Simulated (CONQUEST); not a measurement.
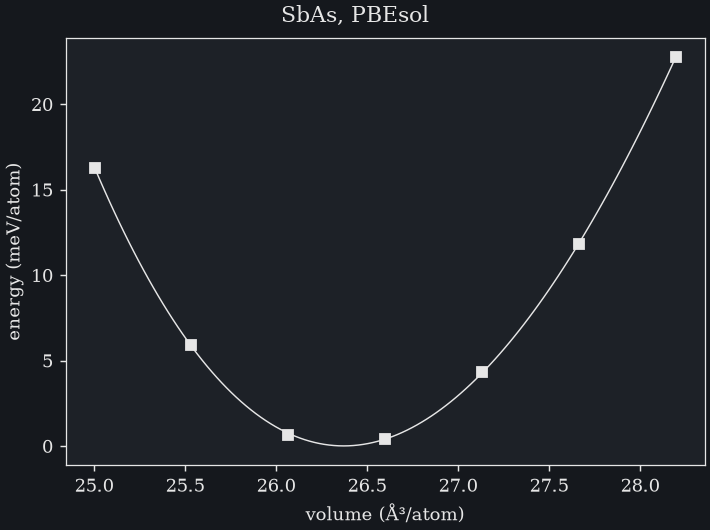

The picture above shows the energy against volume for SbAs, space group R3m (No. 160).

Structure:
```yaml
crystal:
  lattice:
    - [4.06543, 0.00000, 0.00000]
    - [0.00000, 7.04153, 0.00000]
    - [0.00000, 0.00000, 11.14978]
  atoms:
    - { symbol: Sb, position: [0.00000, 0.00000, 0.22910] }
    - { symbol: Sb, position: [0.00000, 0.33333, 0.89577] }
    - { symbol: Sb, position: [0.00000, 0.66667, 0.56243] }
    - { symbol: Sb, position: [0.50000, 0.16667, 0.56243] }
    - { symbol: Sb, position: [0.50000, 0.50000, 0.22910] }
    - { symbol: Sb, position: [0.50000, 0.83333, 0.89577] }
    - { symbol: As, position: [0.00000, 0.00000, 0.77090] }
    - { symbol: As, position: [0.00000, 0.33333, 0.43757] }
    - { symbol: As, position: [0.00000, 0.66667, 0.10423] }
    - { symbol: As, position: [0.50000, 0.16667, 0.10423] }
    - { symbol: As, position: [0.50000, 0.50000, 0.77090] }
    - { symbol: As, position: [0.50000, 0.83333, 0.43757] }
```

How it was computed, with CONQUEST 1.3: DFT in numerical atomic orbitals with pseudopotentials, no spin polarisation; energies at scaled volumes of the given cell, shape and fractions fixed, counted from the fit's minimum, third-order Birch-Murnaghan fit. Level: PBEsol.

- k mesh: 6×3×2
- occupations: Fermi–Dirac
- smearing width: 0.05 eV
- potentials: PseudoDojo NC PBEsol
- program settings: basis DZP, grid points 40,72,108

Give the fitted equation-of-state parameters.

Answer. A third-order Birch–Murnaghan fit gives V0 = 26.37 Å³/atom, B0 = 66 GPa and B′ = 5.0.

Caveats: shape and atomic fractions are frozen while scaling, which makes layered, chain and framework solids too stiff.

Timing: the PBEsol equation of state behind this needed 16 min of wall time on one thread of Intel Xeon Platinum 8259CL (Skylake/Cascade Lake). The host was shared with other jobs.
